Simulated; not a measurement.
Single-point calculation, with input and output: CsSi₆P₈

CsSi₆P₈ (15 atoms in the cell), computed with DFT, PBE, plane waves, PAW, no spin polarisation.

The structure was made by a generator, so it may or may not be a known phase.

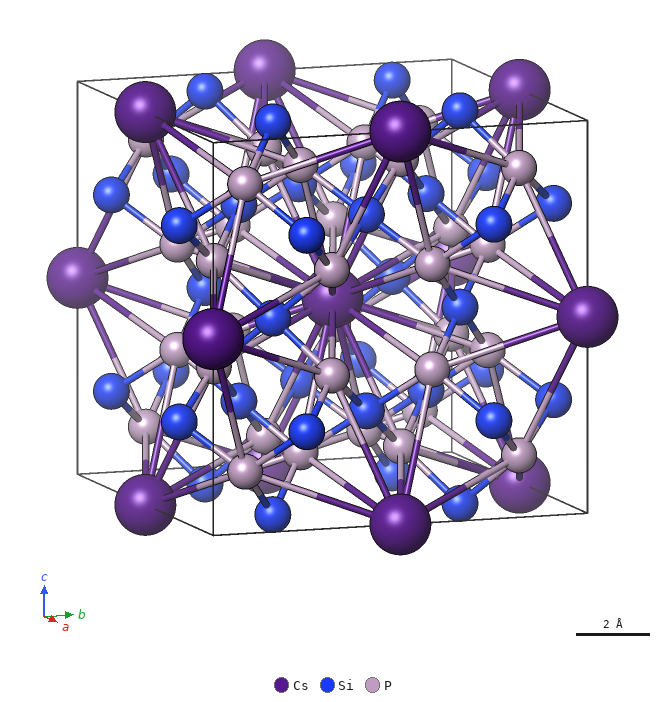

*The structure as given in the input (ball-and-stick view of the cell 4 times as large as that of the calculation, set on its symmetry axes, seen slightly off an axis).*

### The input
```yaml
crystal:
  lattice:
    - [0.0, 5.4976680837, 5.4976680837]
    - [5.4976680837, 0.0, 5.4976680837]
    - [5.4976680837, 5.4976680837, 0.0]
  atoms:
    - { symbol: Cs, position: [0.5, 0.5, 0.5] }
    - { symbol: Si, position: [0.5, 0.0, 0.5] }
    - { symbol: Si, position: [0.5, 0.0, 0.0] }
    - { symbol: Si, position: [0.0, 0.0, 0.5] }
    - { symbol: Si, position: [0.0, 0.5, 0.0] }
    - { symbol: Si, position: [0.0, 0.5, 0.5] }
    - { symbol: Si, position: [0.5, 0.5, 0.0] }
    - { symbol: P, position: [0.8658245605, 0.4025263186, 0.8658245605] }
    - { symbol: P, position: [0.1341754395, 0.1341754395, 0.1341754395] }
    - { symbol: P, position: [0.8658245605, 0.8658245605, 0.8658245605] }
    - { symbol: P, position: [0.5974736814, 0.1341754395, 0.1341754395] }
    - { symbol: P, position: [0.8658245605, 0.8658245605, 0.4025263186] }
    - { symbol: P, position: [0.4025263186, 0.8658245605, 0.8658245605] }
    - { symbol: P, position: [0.1341754395, 0.1341754395, 0.5974736814] }
    - { symbol: P, position: [0.1341754395, 0.5974736814, 0.1341754395] }
basis:
  ecutwfc: "22.0 Ry"
kpoints:
  mp_grid: { grid: [6, 6, 6] }
hamiltonian:
  xc: pbe
scf:
  occupations: { method: gaussian, width: 0.1 }
  eigensolver: { kind: davidson }
output:
  forces: true
  eigenvalues: true
  stress: true
```

Machine: 1 thread of Intel Xeon @ 2.50GHz (Skylake/Cascade Lake), 189 GiB of memory available, shared host.

Run as:
```bash
dft run input.yaml --threads 1 --pin off --max-ram 2560MiB --backend cpu --events-out ev --progress --plain --runs-dir out
```

### Log
```
Warning: basis.ecutwfc = 299.325248705868 eV is below the records' recommended 420 eV, and the density's cutoff is lower with it unless basis.ecutrho_ratio is high enough to keep the records' density cutoff: compare with a run at a higher cutoff
Engine: dft, x86_64-unknown-linux-gnu
Pseudopotentials: kind: paw
Pseudopotential: Cs, paw, valence charge 9, recommended cutoff 420 eV (normal), Cs.paw
Pseudopotential: Si, paw, valence charge 4, recommended cutoff 420 eV (normal), Si.paw
Pseudopotential: P, paw, valence charge 5, recommended cutoff 420 eV (normal), P.paw
Functional definition: PBE
  parameter kappa = 0.804
  parameter beta = 0.06672455060314922
  exchange = pbe_x(kappa = kappa, mu = beta*pi^2/3)
  correlation = pbe_c(beta = beta)
Crystal: 15 atoms, lattice volume = 332.327 Å³
Basis set: ecut = 299.325248705868 eV, 3839 PW (Γ), exchange–correlation on 90×90×90 points (8 copies of the dense FFT grid, shifted against one another)
Bands: 52, of which v1, the nominal top of the filled ones, is band 37 counted from 1 (36 counted from 0)
Symmetry: 48 space group operations
Space group: Fm-3m (ITA 225), of the structure as read, at distance tolerance 6.9e-5 Å
k-points: 16 of 216
Non-local potential: Cs, projectors of the file, l = 0: 3, l = 1: 2, l = 2: 2, l = 3: 2
Non-local potential: Si, projectors of the file, l = 0: 2, l = 1: 2, l = 2: 2
Non-local potential: P, projectors of the file, l = 0: 2, l = 1: 2, l = 2: 2
PAW form: soft (Blöchl's): semilocal exchange-correlation on the pseudo side does not see the compensation charge
PAW one-centre angular grid: Cs, 194 points (default); XC on 64 Gauss nodes
PAW one-centre angular grid: Si, 110 points (default); XC on 64 Gauss nodes
PAW one-centre angular grid: P, 110 points (default); XC on 64 Gauss nodes
Initial density: superposition of atomic densities (neutral atoms: chi_scale 0, normalization atom), corrected by the library's trained network
Initial wavefunctions: pseudopotential atomic-orbital guess
Functional: x = pbe(κ = 0.804, μ = 0.2195149727645171), c = pbe(β = 0.06672455060314922)
SCF iter   1: F=—  HF=-15523.988492 eV  |F-HF|=—  |Δ(HF+E_count)|=         —  Δρ=5.44e-3  dr2=9.57e-2  ethr=1.77e-3  ⟨swp⟩=12.9  Hψ=4509  notcnv=0
preconditioner: auto → Kerker (q_TF=auto, 2.119 Å⁻¹)  [metal: Δε(μ)=0.058 eV  Ē_g=8.023 eV  σ=0.100 eV  W_gap=0.29  n_scr=58 (ndim 8)  ℏωp=17.2 eV  f_vac=0.000  D(μ)=5.26/eV (n_scr^D=26)]
SCF iter   2: F=—  HF=-15523.982554 eV  |F-HF|=—  |Δ(HF+E_count)|=   5.94e-3  Δρ=3.14e-3  dr2=3.75e-2  ethr=1.31e-4  ⟨swp⟩=2.8  Hψ=1508  notcnv=0  defer=1
iter 3 solved again at ethr=4.73e-6 eV; its pass at ethr=5.13e-5 eV (dr2=3.46e-3 eV) is discarded
SCF iter   3: F=—  HF=-15523.979630 eV  |F-HF|=—  |Δ(HF+E_count)|=   2.92e-3  Δρ=5.82e-4  dr2=3.43e-3  ethr=4.73e-6  ⟨swp⟩=3.2  Hψ=3194  notcnv=0
SCF iter   4: F=—  HF=-15523.979078 eV  |F-HF|=—  |Δ(HF+E_count)|=   5.52e-4  Δρ=2.61e-4  dr2=6.47e-4  ethr=4.70e-6  ⟨swp⟩=3.1  Hψ=1536  notcnv=0
SCF iter   5: F=—  HF=-15523.979019 eV  |F-HF|=—  |Δ(HF+E_count)|=   5.93e-5  Δρ=1.10e-4  dr2=7.81e-5  ethr=8.86e-7  ⟨swp⟩=3.9  Hψ=1689  notcnv=0  defer=1
SCF iter   6: F=—  HF=-15523.979393 eV  |F-HF|=—  |Δ(HF+E_count)|=   3.74e-4  Δρ=4.85e-5  dr2=9.42e-6  ethr=1.07e-7  ⟨swp⟩=3.9  Hψ=1790  notcnv=0  defer=1
SCF iter   7: F=—  HF=-15523.979391 eV  |F-HF|=—  |Δ(HF+E_count)|=   1.52e-6  Δρ=9.03e-6  dr2=7.33e-7  ethr=1.29e-8  ⟨swp⟩=3.2  Hψ=1678  notcnv=0  defer=1
SCF iter   8: F=—  HF=-15523.979392 eV  |F-HF|=—  |Δ(HF+E_count)|=   3.04e-7  Δρ=3.98e-6  dr2=1.01e-7  ethr=1.00e-9  ⟨swp⟩=3.8  Hψ=1909  notcnv=0  defer=1
SCF iter   9: F=-15523.979392 eV  HF=-15523.979392 eV  |F-HF|=5.28e-11  |Δ(HF+E_count)|=   1.90e-9  Δρ=7.38e-7  dr2=3.81e-9  ethr=1.38e-10  ⟨swp⟩=3.3  Hψ=1714  notcnv=0  defer=1
the search or the solves at the SCF's close seem to have found levels that the self-consistency loop had missed (the run counts 1). By its estimate they hold under 1e-12 electrons; where the run keeps them, the occupations were computed again with them
SCF 1 converged in 9 iterations: F = -15523.979392 eV  dr2 = 3.81e-9
  Residual-converged pass: ⟨swp⟩=3.6  Hψ=1839  notcnv=0  max |occ|·‖R‖ = 6.6e-6 eV (tolerance 6.7e-6 eV)  dr2=3.60e-9  dr2_onsite=1.06e-10  max |Δocc| = 1.7e-8
  greatest PAW one-centre occupation: 0.926 electrons in one spin orbital (limit 2), on the Cs atom at site 0 (counted from 0), in its partial waves of l = 0
```

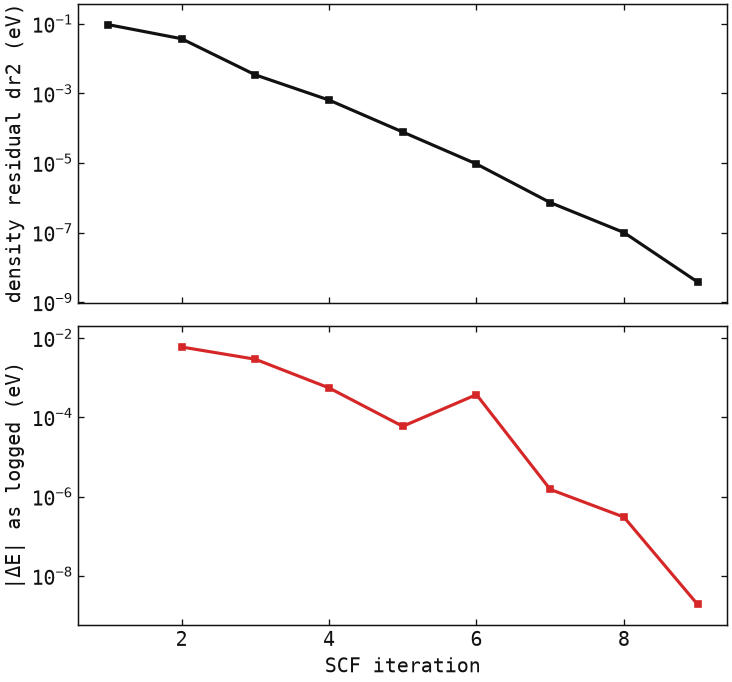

*Convergence of the self-consistent field: density residual dr2 and size of the energy change against the SCF iteration.*

The residual falls at every step.

```
SCF converged after 9 iterations
Free energy (F): -15523.979392 eV
Harris-Foulkes:  -15523.979392 eV  (|F-HF|=5.28e-11)
Internal energy: -15523.953100 eV  (E = F + TS)
E sigma→0 (E₀):  -15523.966246 eV
Entropy (-TS):   -0.026292 eV (-1.753 meV/atom)
Fermi energy:    6.356468 eV
--- Per-component energies (eV) ---
  E_band       = 2.524405
  E_kinetic    = 938.852953
  E_local      = -977.581568  (includes V_loc(G=0)·N_el)
  E_nonlocal   = 453.968600
  E_hartree    = 283.729304
  E_xc         = -992.032955
  E_vxc        = -886.197703  (∫ρ·V_xc dr)
  E_paw        = -12695.926511  (= ΣΔE_a)
  E_vpaw       = -93.975785  (= ΣTr[D̂ρ^β])
  E_aug_tail   = 0.000252  (compensation charges beyond the density's cutoff)
  E_ewald      = -2534.963174
  E_smearing   = -0.026292  (= −TS)
  E_closure    = 0.000000  (closes the sum)
  Σ components = -15523.979392   (vs F -15523.979392, Δ=0.00e0)
--- Forces (eV/Å), atoms counted from 1 ---
  atom   1  Cs     0.00000000    -0.00000000     0.00000000
  atom   2  Si     0.00000000    -0.00000000     0.00000000
  atom   3  Si     0.00000000    -0.00000000     0.00000000
  atom   4  Si     0.00000000    -0.00000000    -0.00000000
  atom   5  Si    -0.00000000    -0.00000000    -0.00000000
  atom   6  Si     0.00000000    -0.00000000     0.00000000
  atom   7  Si     0.00000000    -0.00000000     0.00000000
  atom   8  P     -0.00071456     0.00071456    -0.00071456
  atom   9  P     -0.00071456    -0.00071456    -0.00071456
  atom  10  P      0.00071456     0.00071456     0.00071456
  atom  11  P     -0.00071456     0.00071456     0.00071456
  atom  12  P     -0.00071456    -0.00071456     0.00071456
  atom  13  P      0.00071456    -0.00071456    -0.00071456
  atom  14  P      0.00071456     0.00071456    -0.00071456
  atom  15  P      0.00071456    -0.00071456     0.00071456
  max |Σ_I F_I| component: 1.10e-17 eV/Å
--- Stress (GPa, compression-positive) ---
        0.073255      -0.000000       0.000000
        0.000000       0.073255       0.000000
       -0.000000       0.000000       0.073255
  P = ⅓ Tr σ = 0.0733 GPa (0.733 kbar)
--- Band table (eV; the first three rows and the last of 16) ---
  k-point 0: bands = ["-15.5709", "-7.2663", "-5.0871", "-5.0871", "-5.0871", "-4.9061", "-4.9061", "-4.9061", "-4.0953", "-2.5261", "-2.5261", "-2.5261", "-2.4987", "-2.4987", "0.4996", "0.8948", "0.8948", "0.8948", "1.1746", "1.1746", "1.1746", "1.2104", "1.2104", "1.2104", "3.6767", "3.6767", "5.0257", "5.0257", "5.0257", "5.2416", "5.3808", "5.3808", "5.3808", "5.6357", "5.8545", "5.8545", "5.8545", "6.5737", "6.5737", "6.8352", "6.8352", "6.8352", "7.2209", "7.2209", "7.2209", "9.1678", "9.1678", "9.1678", "9.9355", "10.0565", "10.0565", "10.1089"]
  k-point 1: bands = ["-15.5708", "-7.1957", "-5.5406", "-5.1883", "-5.1883", "-4.8110", "-4.8110", "-4.7360", "-3.8227", "-2.6053", "-2.6053", "-2.5006", "-2.2883", "-2.2883", "0.1779", "0.1779", "0.5303", "0.7482", "1.2229", "1.2702", "1.2702", "1.3313", "1.7973", "1.7973", "3.6140", "3.6140", "4.3339", "4.9540", "4.9540", "4.9847", "5.3846", "5.3889", "5.3889", "5.5949", "5.6665", "5.6665", "6.1956", "6.7130", "6.7130", "6.8382", "6.8382", "7.0440", "7.2026", "7.2026", "7.6237", "9.0442", "9.3996", "9.3996", "9.8797", "9.8797", "10.0001", "10.3156"]
  k-point 2: bands = ["-15.5707", "-6.9885", "-6.0925", "-5.2995", "-5.2995", "-4.7159", "-4.7159", "-4.6989", "-3.3722", "-2.5741", "-2.5741", "-2.4588", "-1.9591", "-1.9591", "-0.6261", "-0.6261", "0.2189", "1.1796", "1.2488", "1.4486", "1.5341", "1.5341", "2.1125", "2.1125", "3.1577", "3.5779", "3.5779", "4.8504", "4.9201", "4.9201", "5.1493", "5.1493", "5.2503", "5.4395", "5.4395", "5.4658", "6.6023", "6.7042", "6.7042", "6.8098", "6.8098", "7.4879", "7.8093", "7.8093", "8.3235", "8.5831", "9.4585", "9.4585", "9.9391", "9.9391", "10.2157", "11.1387"]
  k-point 15: bands = ["-15.5705", "-6.4402", "-6.2929", "-6.1357", "-5.6641", "-5.0118", "-4.3236", "-3.9267", "-2.7765", "-2.5612", "-2.4849", "-2.4582", "-1.9900", "-1.6268", "-1.3548", "-1.1231", "0.1456", "0.7437", "0.8240", "1.7590", "1.9405", "2.4424", "2.6235", "2.9819", "3.0859", "3.1430", "3.1491", "3.6371", "3.7934", "3.9104", "4.7599", "4.7877", "5.2049", "5.6435", "6.0528", "6.2399", "6.2938", "6.9917", "7.0274", "7.1362", "7.5735", "7.7782", "8.1249", "8.7349", "8.7748", "9.0283", "9.1741", "9.4195", "9.4785", "9.9105", "10.1831", "10.3855"]
```

### Summary

```tsv
quantity	value
outcome	converged
space group (tolerance 0.01 Å)	Fm-3m (225)
electrons treated	73
free energy	−15523.9794 eV
Fermi energy	6.356 eV
gap on the k-point mesh	none (metallic)
pressure	0.07 GPa
largest force (length of the vector)	0.001 eV/Å
wall time	39 s
peak memory	0.52 GiB
```

Settings chosen away from the usual ones: scf.eigensolver.kind set to davidson; basis.ecutwfc set to 22.0 Ry (from 420). These settings are looser than, or depart from, a standard set-up, so the numbers are not reference values for this system. The program warns: the cutoff is below the recommended one.
